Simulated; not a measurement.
# interstitial H in Al2Ru: molecular dynamics

Aim: see whether the interstitial stays in its void or moves on. The start is relaxed first. Runs: 190 steps of 0.75 fs under a Langevin thermostat at 1200 K; 280 steps of 0.5 fs under a Langevin thermostat at 1680 K. The host cell (I4/mmm) has 24 atoms; the extra atom is the last.

Method: DFT PBE, plane waves, PAW, scalar-relativistic, no spin polarisation.

**1. Starting point**

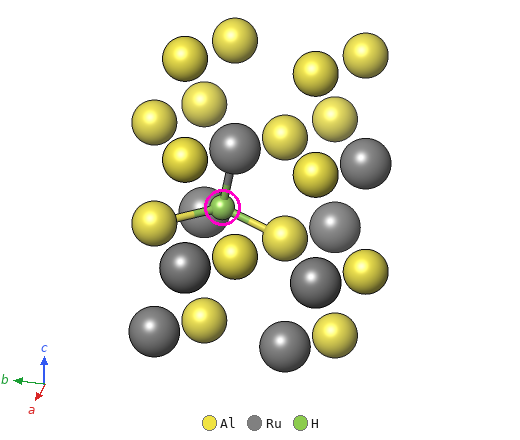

Start, viewed from a free direction; aluminium yellow, ruthenium grey, hydrogen green. Each atom of the cell is drawn once, at one copy chosen for all pictures, so bonds across the cell's faces may be missing. Ringed: H25.

The coordinates stand in the first input below.

**2. Relaxing the start**

The input, input.yaml:

```yaml
accuracy: low
crystal:
  lattice:
    - [6.241686, 0.0, 0.0]
    - [0.0, 6.241686, 0.0]
    - [0.0, 0.0, 8.443611]
  atoms:
    - { symbol: Al, position: [0.0, 0.0, 0.6592022] }
    - { symbol: Al, position: [0.0, 0.0, 0.3407978] }
    - { symbol: Ru, position: [0.0, 0.0, 0.0] }
    - { symbol: Al, position: [0.5, 0.0, 0.6592022] }
    - { symbol: Al, position: [0.5, 0.0, 0.3407978] }
    - { symbol: Ru, position: [0.5, 0.0, 0.0] }
    - { symbol: Al, position: [0.0, 0.5, 0.6592022] }
    - { symbol: Al, position: [0.0, 0.5, 0.3407978] }
    - { symbol: Ru, position: [0.0, 0.5, 0.0] }
    - { symbol: Al, position: [0.25, 0.25, 0.1592022] }
    - { symbol: Al, position: [0.25, 0.25, 0.8407978] }
    - { symbol: Ru, position: [0.25, 0.25, 0.5] }
    - { symbol: Al, position: [0.5, 0.5, 0.6592022] }
    - { symbol: Al, position: [0.5, 0.5, 0.3407978] }
    - { symbol: Ru, position: [0.5, 0.5, 0.0] }
    - { symbol: Al, position: [0.75, 0.25, 0.1592022] }
    - { symbol: Al, position: [0.75, 0.25, 0.8407978] }
    - { symbol: Ru, position: [0.75, 0.25, 0.5] }
    - { symbol: Al, position: [0.25, 0.75, 0.1592022] }
    - { symbol: Al, position: [0.25, 0.75, 0.8407978] }
    - { symbol: Ru, position: [0.25, 0.75, 0.5] }
    - { symbol: Al, position: [0.75, 0.75, 0.1592022] }
    - { symbol: Al, position: [0.75, 0.75, 0.8407978] }
    - { symbol: Ru, position: [0.75, 0.75, 0.5] }
    - { symbol: H, position: [0.2496141, 0.4904236, 0.9162435] }
basis:
  ecutwfc: 420.0
kpoints:
  mp_grid: { grid: [2, 2, 2] }
hamiltonian:
  xc: pbe
scf:
  occupations: { method: fermi_dirac, width: 0.05 }
  lower_state_search: "off"
relax:
  f_tol: 0.08
  max_steps: 25
  adjacent_minimum: "off"
```

Run with:

```bash
dft run input.yaml --threads 2 --pin off --max-ram 5120MiB --backend cpu --events-out ev --progress --plain --runs-dir out
```

The program printed:

```text
Warning: RAYON_NUM_THREADS=2 ignored (pool sized by the plan → 2); use --threads N
Engine: dft, x86_64-unknown-linux-gnu
Pseudopotentials: kind: paw
Pseudopotential: Al, paw, valence charge 3, recommended cutoff 420 eV (normal), Al.paw
Pseudopotential: Ru, paw, valence charge 16, recommended cutoff 420 eV (normal), Ru.paw
Pseudopotential: H, paw, valence charge 1, recommended cutoff 420 eV (normal), H.paw
Functional definition: PBE
  parameter kappa = 0.804
  parameter beta = 0.06672455060314922
  exchange = pbe_x(kappa = kappa, mu = beta*pi^2/3)
  correlation = pbe_c(beta = beta)
Crystal: 25 atoms, lattice volume = 328.952 Å³
Basis set: ecut = 420 eV, 6457 PW (Γ), exchange–correlation on 90×90×120 points (8 copies of the dense FFT grid, shifted against one another)
Bands: 114, of which v1, the nominal top of the filled ones, is band 89 counted from 1 (88 counted from 0)
Symmetry: 1 space group operations
Space group: P1 (ITA 1), of the structure as read, at distance tolerance 6.9e-5 Å
k-points: 8
Non-local potential: Al, projectors of the file, l = 0: 2, l = 1: 2, l = 2: 1
Non-local potential: Ru, projectors of the file, l = 0: 3, l = 1: 2, l = 2: 2, l = 3: 1
Non-local potential: H, projectors of the file, l = 0: 2, l = 1: 1
PAW form: soft (Blöchl's): semilocal exchange-correlation on the pseudo side does not see the compensation charge
PAW one-centre angular grid: Al, 110 points (default); XC on 64 Gauss nodes
PAW one-centre angular grid: Ru, 590 points (default); XC on 64 Gauss nodes
PAW one-centre angular grid: H, 110 points (default); XC on 64 Gauss nodes
Initial density: superposition of atomic densities (neutral atoms: chi_scale 0, normalization atom), corrected by the library's trained network
Initial wavefunctions: pseudopotential atomic-orbital guess
Functional: x = pbe(κ = 0.804, μ = 0.2195149727645171), c = pbe(β = 0.06672455060314922)
SCF iter   1: F=—  HF=-55659.170701 eV  |F-HF|=—  |Δ(HF+E_count)|=         —  Δρ=1.03e-2  dr2=4.94e-1  ethr=1.77e-3  ⟨swp⟩=6.1  Hψ=3526  notcnv=0  defer=36
preconditioner: auto → Kerker (q_TF=auto, 2.461 Å⁻¹)  [metal: Δε(μ)=0.051 eV  Ē_g=6.762 eV  σ=0.050 eV  W_gap=0.24  n_scr=90 (ndim 8)  ℏωp=21.8 eV  f_vac=0.000  D(μ)=9.38/eV (n_scr^D=66)]
SCF iter   2: F=—  HF=-55659.125725 eV  |F-HF|=—  |Δ(HF+E_count)|=   4.50e-2  Δρ=3.69e-3  dr2=8.54e-2  ethr=2.79e-4  ⟨swp⟩=1.9  Hψ=1082  notcnv=0  defer=58
SCF iter   3: F=—  HF=-55659.114598 eV  |F-HF|=—  |Δ(HF+E_count)|=   1.11e-2  Δρ=1.04e-3  dr2=5.45e-3  ethr=4.83e-5  ⟨swp⟩=1.9  Hψ=915  notcnv=0  defer=63
SCF iter   4: F=—  HF=-55659.113587 eV  |F-HF|=—  |Δ(HF+E_count)|=   1.01e-3  Δρ=2.96e-4  dr2=7.23e-4  ethr=3.08e-6  ⟨swp⟩=2.2  Hψ=1277  notcnv=0  defer=63
SCF iter   5: F=—  HF=-55659.113487 eV  |F-HF|=—  |Δ(HF+E_count)|=   1.00e-4  Δρ=8.19e-5  dr2=5.37e-5  ethr=4.08e-7  ⟨swp⟩=2.0  Hψ=1093  notcnv=0  defer=63
SCF iter   6: F=-55659.113478 eV  HF=-55659.113480 eV  |F-HF|=2.50e-6  |Δ(HF+E_count)|=   7.05e-6  Δρ=2.29e-5  dr2=3.18e-6  ethr=3.03e-8  ⟨swp⟩=3.0  Hψ=2367  notcnv=0
SCF 1 converged in 6 iterations: F = -55659.113478 eV  dr2 = 3.18e-6
relax step   1: F+E_penalty+E_count = -55659.11347762 eV  Δ(F+E_penalty+E_count) = +0.000e0 eV  max|allowed force component| = 2.227e0 eV/Å  Δτ_max = 0.0000 Å  (6 SCF iters, dr2 threshold 1.00e-4 eV, accepted)
Initial density: handed on by an earlier stage of this run
Initial wavefunctions: those handed on with the density
iter 1 solved again at ethr=5.48e-4 eV; its pass at ethr=3.10e-3 eV (dr2=9.70e-1 eV) is discarded
SCF iter   1: F=—  HF=-55659.492951 eV  |F-HF|=—  |Δ(HF+E_count)|=         —  Δρ=1.13e-2  dr2=9.71e-1  ethr=5.48e-4  ⟨swp⟩=1.1  Hψ=3114  notcnv=0  defer=102
preconditioner: auto → Kerker (q_TF=auto, 2.461 Å⁻¹)  [metal: Δε(μ)=0.013 eV  Ē_g=6.738 eV  σ=0.050 eV  W_gap=0.06  n_scr=90 (ndim 8)  ℏωp=21.8 eV  f_vac=0.000  D(μ)=13.44/eV (n_scr^D=122)]
SCF iter   2: F=—  HF=-55659.435117 eV  |F-HF|=—  |Δ(HF+E_count)|=   5.78e-2  Δρ=3.74e-3  dr2=1.85e-1  ethr=5.48e-4  ⟨swp⟩=1.5  Hψ=811  notcnv=0  defer=102
SCF iter   3: F=—  HF=-55659.419216 eV  |F-HF|=—  |Δ(HF+E_count)|=   1.59e-2  Δρ=1.50e-3  dr2=1.30e-2  ethr=1.04e-4  ⟨swp⟩=1.6  Hψ=811  notcnv=0  defer=106
SCF iter   4: F=—  HF=-55659.416473 eV  |F-HF|=—  |Δ(HF+E_count)|=   2.74e-3  Δρ=7.47e-4  dr2=4.53e-3  ethr=7.34e-6  ⟨swp⟩=2.0  Hψ=1525  notcnv=0  defer=106
SCF iter   5: F=—  HF=-55659.416188 eV  |F-HF|=—  |Δ(HF+E_count)|=   2.85e-4  Δρ=1.56e-4  dr2=2.04e-4  ethr=2.56e-6  ⟨swp⟩=1.4  Hψ=845  notcnv=0  defer=106
SCF iter   6: F=-55659.416141 eV  HF=-55659.416154 eV  |F-HF|=1.27e-5  |Δ(HF+E_count)|=   3.41e-5  Δρ=4.30e-5  dr2=1.48e-5  ethr=5.65e-8  ⟨swp⟩=2.2  Hψ=2850  notcnv=0
SCF 2 converged in 6 iterations: F = -55659.416141 eV  dr2 = 1.48e-5
relax step   2: F+E_penalty+E_count = -55659.41614112 eV  Δ(F+E_penalty+E_count) = -3.027e-1 eV  max|allowed force component| = 7.148e-1 eV/Å  Δτ_max = 0.1066 Å  (6 SCF iters, dr2 threshold 1.00e-4 eV, accepted)
SCF iter   1: F=—  HF=-55659.488131 eV  |F-HF|=—  |Δ(HF+E_count)|=         —  Δρ=3.95e-3  dr2=7.76e-2  ethr=2.61e-3  ⟨swp⟩=3.4  Hψ=1877  notcnv=0  defer=69
preconditioner: auto → Kerker (q_TF=auto, 2.461 Å⁻¹)  [metal: Δε(μ)=0.026 eV  Ē_g=6.741 eV  σ=0.050 eV  W_gap=0.13  n_scr=90 (ndim 8)  ℏωp=21.8 eV  f_vac=0.000  D(μ)=12.81/eV (n_scr^D=106)]
SCF iter   2: F=—  HF=-55659.479376 eV  |F-HF|=—  |Δ(HF+E_count)|=   8.76e-3  Δρ=1.99e-3  dr2=2.36e-2  ethr=4.38e-5  ⟨swp⟩=1.1  Hψ=1057  notcnv=0  defer=106
SCF iter   3: F=—  HF=-55659.474385 eV  |F-HF|=—  |Δ(HF+E_count)|=   4.99e-3  Δρ=3.89e-4  dr2=1.38e-3  ethr=1.33e-5  ⟨swp⟩=2.1  Hψ=1258  notcnv=0  defer=106
SCF iter   4: F=—  HF=-55659.474144 eV  |F-HF|=—  |Δ(HF+E_count)|=   2.41e-4  Δρ=1.13e-4  dr2=9.14e-5  ethr=7.81e-7  ⟨swp⟩=2.0  Hψ=1236  notcnv=0  defer=106
iter 5 did not close the SCF: its close was put off for the readings that it lacked (scf_convergence_deferred on its scf_iter line)
SCF iter   5: F=-55659.474117 eV  HF=-55659.474126 eV  |F-HF|=8.64e-6  |Δ(HF+E_count)|=   1.77e-5  Δρ=3.75e-5  dr2=1.01e-5  ethr=5.17e-8  ⟨swp⟩=2.0  Hψ=1210  notcnv=0  defer=106
SCF iter   6: F=-55659.474124 eV  HF=-55659.474124 eV  |F-HF|=8.33e-7  |Δ(HF+E_count)|=   1.70e-6  Δρ=1.27e-5  dr2=9.79e-7  ethr=5.68e-9  ⟨swp⟩=2.0  Hψ=2587  notcnv=0
SCF 3 converged in 6 iterations: F = -55659.474124 eV  dr2 = 9.79e-7
relax step   3: F+E_penalty+E_count = -55659.47412353 eV  Δ(F+E_penalty+E_count) = -5.798e-2 eV  max|allowed force component| = 1.833e-1 eV/Å  Δτ_max = 0.0627 Å  (6 SCF iters, dr2 threshold 3.19e-5 eV, accepted)
SCF iter   1: F=—  HF=-55659.482248 eV  |F-HF|=—  |Δ(HF+E_count)|=         —  Δρ=1.78e-3  dr2=1.18e-2  ethr=6.75e-5  ⟨swp⟩=2.9  Hψ=1780  notcnv=0  defer=99
preconditioner: auto → Kerker (q_TF=auto, 2.461 Å⁻¹)  [metal: Δε(μ)=0.062 eV  Ē_g=6.740 eV  σ=0.050 eV  W_gap=0.30  n_scr=90 (ndim 8)  ℏωp=21.8 eV  f_vac=0.000  D(μ)=12.74/eV (n_scr^D=98)]
SCF iter   2: F=—  HF=-55659.481236 eV  |F-HF|=—  |Δ(HF+E_count)|=   1.01e-3  Δρ=8.96e-4  dr2=3.35e-3  ethr=6.67e-6  ⟨swp⟩=1.0  Hψ=1056  notcnv=0  defer=99
SCF iter   3: F=—  HF=-55659.480706 eV  |F-HF|=—  |Δ(HF+E_count)|=   5.30e-4  Δρ=1.75e-4  dr2=3.14e-4  ethr=1.89e-6  ⟨swp⟩=2.8  Hψ=1314  notcnv=0  defer=99
SCF iter   4: F=—  HF=-55659.480652 eV  |F-HF|=—  |Δ(HF+E_count)|=   5.41e-5  Δρ=5.08e-5  dr2=1.81e-5  ethr=1.77e-7  ⟨swp⟩=2.2  Hψ=1149  notcnv=0  defer=99
SCF iter   5: F=—  HF=-55659.480311 eV  |F-HF|=—  |Δ(HF+E_count)|=   3.41e-4  Δρ=1.61e-5  dr2=2.22e-6  ethr=1.02e-8  ⟨swp⟩=2.4  Hψ=1228  notcnv=0  defer=99
SCF iter   6: F=—  HF=-55659.480311 eV  |F-HF|=—  |Δ(HF+E_count)|=   2.81e-7  Δρ=5.74e-6  dr2=1.59e-7  ethr=1.26e-9  ⟨swp⟩=2.2  Hψ=1131  notcnv=0  defer=99
SCF iter   7: F=-55659.480311 eV  HF=-55659.480311 eV  |F-HF|=2.26e-8  |Δ(HF+E_count)|=   2.25e-8  Δρ=1.70e-6  dr2=2.55e-8  ethr=5.65e-11  ⟨swp⟩=3.2  Hψ=2375  notcnv=0
SCF 4 converged in 7 iterations: F = -55659.480311 eV  dr2 = 2.55e-8
relax step   4: F+E_penalty+E_count = -55659.48031068 eV  Δ(F+E_penalty+E_count) = -6.187e-3 eV  max|allowed force component| = 1.517e-2 eV/Å  Δτ_max = 0.0229 Å  (7 SCF iters, accepted)
SCF converged after 7 iterations
Free energy (F): -55659.480311 eV
Harris-Foulkes:  -55659.480311 eV  (|F-HF|=2.26e-8)
Internal energy: -55659.379006 eV  (E = F + TS)
E sigma→0 (E₀):  -55659.429658 eV
Entropy (-TS):   -0.101305 eV (-4.052 meV/atom)
Fermi energy:    14.408906 eV
--- Per-component energies (eV) ---
  E_band       = -1140.391843
  E_kinetic    = 4553.639271
  E_local      = -17135.609781  (includes V_loc(G=0)·N_el)
  E_nonlocal   = 2914.362475
  E_hartree    = 6395.292901
  E_xc         = -2194.779909
  E_vxc        = -2422.544067  (∫ρ·V_xc dr)
  E_paw        = -35171.805992  (= ΣΔE_a)
  E_vpaw       = -1840.823774  (= ΣTr[D̂ρ^β])
  E_aug_tail   = -0.002573  (compensation charges beyond the density's cutoff)
  E_ewald      = -15020.475397
  E_smearing   = -0.101305  (= −TS)
  E_closure    = -0.000000  (closes the sum)
  Σ components = -55659.480311   (vs F -55659.480311, Δ=0.00e0)
--- Forces (eV/Å), atoms counted from 1 ---
  atom   1  Al    -0.00241952     0.00029478     0.00607318
  atom   2  Al    -0.00320334    -0.00041509    -0.00248901
  atom   3  Ru     0.00629999    -0.00019238    -0.01392174
  atom   4  Al     0.00243669     0.00034567     0.00613940
  atom   5  Al     0.00318328    -0.00040412    -0.00238103
  atom   6  Ru    -0.00634834    -0.00018631    -0.01396226
  atom   7  Al     0.00008953    -0.00023328     0.00083212
  atom   8  Al    -0.01213122     0.00024567     0.00755932
  atom   9  Ru     0.01331381     0.00032328    -0.01387642
  atom  10  Al    -0.00001508    -0.00566325     0.00182006
  atom  11  Al    -0.00002811    -0.01517365     0.01021984
  atom  12  Ru    -0.00002513     0.00175131    -0.00342345
  atom  13  Al    -0.00005744    -0.00024488     0.00086486
  atom  14  Al     0.01214252     0.00024794     0.00757062
  atom  15  Ru    -0.01332705     0.00033125    -0.01389765
  atom  16  Al     0.00000731    -0.00783757     0.00814710
  atom  17  Al     0.00001135    -0.00407013    -0.00495651
  atom  18  Ru     0.00005692     0.00035682     0.00125803
  atom  19  Al    -0.00001971     0.00516656     0.00065772
  atom  20  Al    -0.00002910     0.01497852     0.01083626
  atom  21  Ru    -0.00000139    -0.00183929    -0.00343568
  atom  22  Al     0.00001290     0.00755234     0.00793030
  atom  23  Al     0.00001394     0.00406198    -0.00549538
  atom  24  Ru     0.00002920    -0.00029236     0.00150342
  atom  25  H      0.00000724     0.00090578     0.00640231
  max |Σ_I F_I| component: 2.46e-5 eV/Å
--- Relaxed structure (4 steps of the walk, 4 accepted, 0 SCFs on fresh bases) ---
  F+E_penalty+E_count = -55659.48031068 eV   max|allowed force component| = 1.517e-2 eV/Å
  atoms:
    - { symbol: Al, position: [-0.011115141434912983, -0.00039832312996268234, 0.6558579342826951] }
    - { symbol: Al, position: [0.001221157612663848, -0.00036090068181271424, 0.3402572817037619] }
    - { symbol: Ru, position: [-0.0009547962839611075, -0.0003796758526348102, 0.003438544268762046] }
    - { symbol: Al, position: [0.5110838225500113, -0.00039970707075082335, 0.6558558778224987] }
    - { symbol: Al, position: [0.4987484048020859, -0.00036113865550486474, 0.3402551375900387] }
    - { symbol: Ru, position: [0.5009247676932332, -0.0003799349228963992, 0.003440091708884213] }
    - { symbol: Al, position: [-0.0008814261881936279, 0.49962905886011544, 0.6611550749346911] }
    - { symbol: Al, position: [0.003062004520241338, 0.49960588513567017, 0.34126924910149314] }
    - { symbol: Ru, position: [-0.0005779708183717684, 0.4996160957619704, 0.000623076987209828] }
    - { symbol: Al, position: [0.24998410974534704, 0.24764677970270166, 0.16158115821525676] }
    - { symbol: Al, position: [0.24998642723418013, 0.22446440564683315, 0.8333795021390492] }
    - { symbol: Ru, position: [0.24998479796354894, 0.24859621915560315, 0.5037256606677861] }
    - { symbol: Al, position: [0.5008497718506179, 0.49962960020253716, 0.6611539953782297] }
    - { symbol: Al, position: [0.4969067617661657, 0.49960588232462033, 0.3412683560162094] }
    - { symbol: Ru, position: [0.5005470315595278, 0.4996160036897707, 0.0006239522785665234] }
    - { symbol: Al, position: [0.7499852742014388, 0.2510055852474779, 0.1633705585634724] }
    - { symbol: Al, position: [0.7499833700298029, 0.24994704760776684, 0.8429740808795702] }
    - { symbol: Ru, position: [0.749983793325794, 0.2510657912530054, 0.4978484627183941] }
    - { symbol: Al, position: [0.24998411654513444, 0.7516026217828882, 0.16160620685668328] }
    - { symbol: Al, position: [0.2499856925586655, 0.7747509256020276, 0.8333932867479407] }
    - { symbol: Ru, position: [0.2499844581423804, 0.7506411368012045, 0.5037110348154316] }
    - { symbol: Al, position: [0.7499852726042205, 0.7482400403568455, 0.163387136883732] }
    - { symbol: Al, position: [0.7499838388731106, 0.7492879662270635, 0.8429952911289867] }
    - { symbol: Ru, position: [0.7499842044591841, 0.7481708238345038, 0.4978296230022706] }
    - { symbol: H, position: [0.24998435668808502, 0.4995814111209567, 0.9052429253083876] }
```

Wall time 23 s (2 threads of Intel Xeon Platinum 8259CL at 2.50GHz (Skylake/Cascade Lake), shared host); peak memory 0.91 GiB.

Step by step:

| step | energy from step 1 (eV/cell) | largest force component (eV/Å) |
| --- | --- | --- |
| 1 | 0.0000 | 2.2270 |
| 2 | -0.3027 | 0.7148 |
| 3 | -0.3606 | 0.1833 |
| 4 | -0.3668 | 0.0152 |

Step 1 is the start.

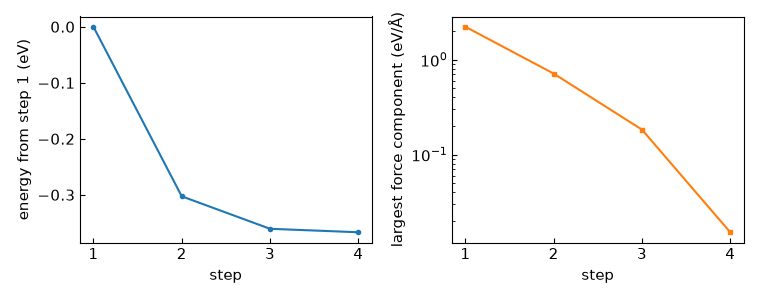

Energy and largest force along the relaxation.

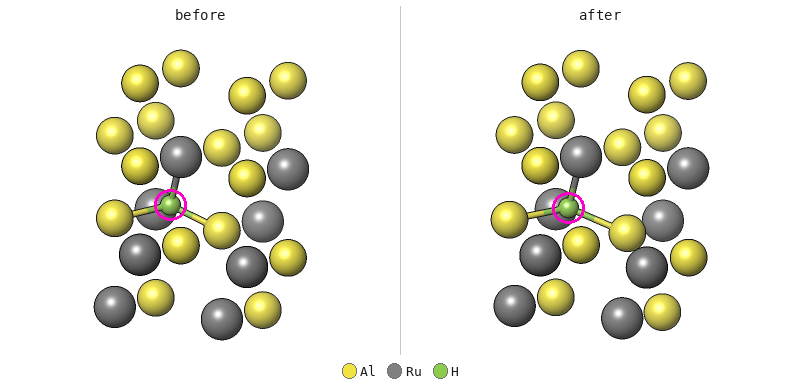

Before and after, at one scale. Each atom of the cell is drawn once, at one copy chosen for all pictures, so bonds across the cell's faces may be missing.

The largest move, 0.17 Å, is shared by several atoms, Al11 among them.

**3. Run 1**

190 steps of 0.75 fs under a Langevin thermostat at 1200 K, from the relaxed start.

The input, input.yaml:

```yaml
accuracy: low
crystal:
  lattice:
    - [6.241686, 0.0, 0.0]
    - [0.0, 6.241686, 0.0]
    - [0.0, 0.0, 8.443611]
  atoms:
    - { symbol: Al, position: [-0.01111514, -0.00039832, 0.65585793] }
    - { symbol: Al, position: [0.00122116, -0.0003609, 0.34025728] }
    - { symbol: Ru, position: [-0.0009548, -0.00037968, 0.00343854] }
    - { symbol: Al, position: [0.51108382, -0.00039971, 0.65585588] }
    - { symbol: Al, position: [0.4987484, -0.00036114, 0.34025514] }
    - { symbol: Ru, position: [0.50092477, -0.00037993, 0.00344009] }
    - { symbol: Al, position: [-0.00088143, 0.49962906, 0.66115507] }
    - { symbol: Al, position: [0.003062, 0.49960589, 0.34126925] }
    - { symbol: Ru, position: [-0.00057797, 0.4996161, 0.00062308] }
    - { symbol: Al, position: [0.24998411, 0.24764678, 0.16158116] }
    - { symbol: Al, position: [0.24998643, 0.22446441, 0.8333795] }
    - { symbol: Ru, position: [0.2499848, 0.24859622, 0.50372566] }
    - { symbol: Al, position: [0.50084977, 0.4996296, 0.661154] }
    - { symbol: Al, position: [0.49690676, 0.49960588, 0.34126836] }
    - { symbol: Ru, position: [0.50054703, 0.499616, 0.00062395] }
    - { symbol: Al, position: [0.74998527, 0.25100559, 0.16337056] }
    - { symbol: Al, position: [0.74998337, 0.24994705, 0.84297408] }
    - { symbol: Ru, position: [0.74998379, 0.25106579, 0.49784846] }
    - { symbol: Al, position: [0.24998412, 0.75160262, 0.16160621] }
    - { symbol: Al, position: [0.24998569, 0.77475093, 0.83339329] }
    - { symbol: Ru, position: [0.24998446, 0.75064114, 0.50371103] }
    - { symbol: Al, position: [0.74998527, 0.74824004, 0.16338714] }
    - { symbol: Al, position: [0.74998384, 0.74928797, 0.84299529] }
    - { symbol: Ru, position: [0.7499842, 0.74817082, 0.49782962] }
    - { symbol: H, position: [0.24998436, 0.49958141, 0.90524293] }
basis:
  ecutwfc: 420.0
kpoints:
  mp_grid: { grid: [2, 2, 2] }
hamiltonian:
  xc: pbe
scf:
  occupations: { method: fermi_dirac, width: 0.05 }
  lower_state_search: "off"
md:
  timestep: 0.75
  n_steps: 190
  ensemble: nvt_langevin
  temperature: 1200.0
  initial_velocities: maxwell_boltzmann
  seed: 515384
  friction: 0.02
```

Run with:

```bash
dft run input.yaml --threads 2 --pin off --max-ram 5120MiB --backend cpu --events-out ev --progress --plain --runs-dir out
```

The program printed, shortened:

```text
Warning: md: disabling space-group detection — thermal motion breaks the input geometry's symmetry, so no spatial operation reduces the k-mesh or symmetrises the density; time reversal is kept, so that k and −k are solved as one point where they differ and the mesh holds both, and exact [...]
Warning: RAYON_NUM_THREADS=2 ignored (pool sized by the plan → 2); use --threads N
[...]
[... 3 set-up lines as earlier in the session ...]
[...]
md step     9: t =     6.75 fs  T =   966.9 K  F+E_penalty+E_count = -55659.06691292 eV  E_kin = 3.124670 eV  (5 SCF iters)
[...]
md step    18: t =    13.50 fs  T =   836.8 K  F+E_penalty+E_count = -55658.07350650 eV  E_kin = 2.704003 eV  (5 SCF iters)
[...]
md step    27: t =    20.25 fs  T =   612.6 K  F+E_penalty+E_count = -55657.11573343 eV  E_kin = 1.979674 eV  (5 SCF iters)
[...]
md step    35: t =    26.25 fs  T =   621.9 K  F+E_penalty+E_count = -55656.57181969 eV  E_kin = 2.009794 eV  (5 SCF iters)
md step    36: t =    27.00 fs  T =   565.1 K  F+E_penalty+E_count = -55656.51628870 eV  E_kin = 1.826272 eV  (5 SCF iters)
```

**4. The log goes on: dynamics from the start**

The log, continued, shortened:

```text
md step    37: t =    27.75 fs  T =   561.8 K  F+E_penalty+E_count = -55656.46956026 eV  E_kin = 1.815330 eV  (5 SCF iters)
[...]
md step    60: t =    45.00 fs  T =   790.8 K  F+E_penalty+E_count = -55656.67311454 eV  E_kin = 2.555622 eV  (7 SCF iters)
[...]
md step    83: t =    62.25 fs  T =   956.5 K  F+E_penalty+E_count = -55656.72235419 eV  E_kin = 3.090974 eV  (5 SCF iters)
[...]
  atom   3  Ru     1.28691866     1.25755116    -0.30343635
  atom   4  Al    -1.38545260    -0.08288118    -1.14593295
  atom   5  Al    -1.51398840    -0.20426582    -0.25093373
  atom   6  Ru     2.16001960     1.73774985    -1.94617179
  atom   7  Al    -0.27387493     0.43586901    -0.91312301
  atom   8  Al     1.67212698     1.17026605    -0.37726828
[...]
--- MD trajectory: 190 steps, t = 0.0 → 142.5 fs ---
  final state: T = 1264.3 K   F+E_penalty+E_count = -55656.30631333 eV   E_kin = 4.085608 eV
```

It took 17 min on 2 threads of Intel Xeon Platinum 8259CL at 2.50GHz (Skylake/Cascade Lake), shared host; peak memory 1.1 GiB.

[end of part 1 of 3]
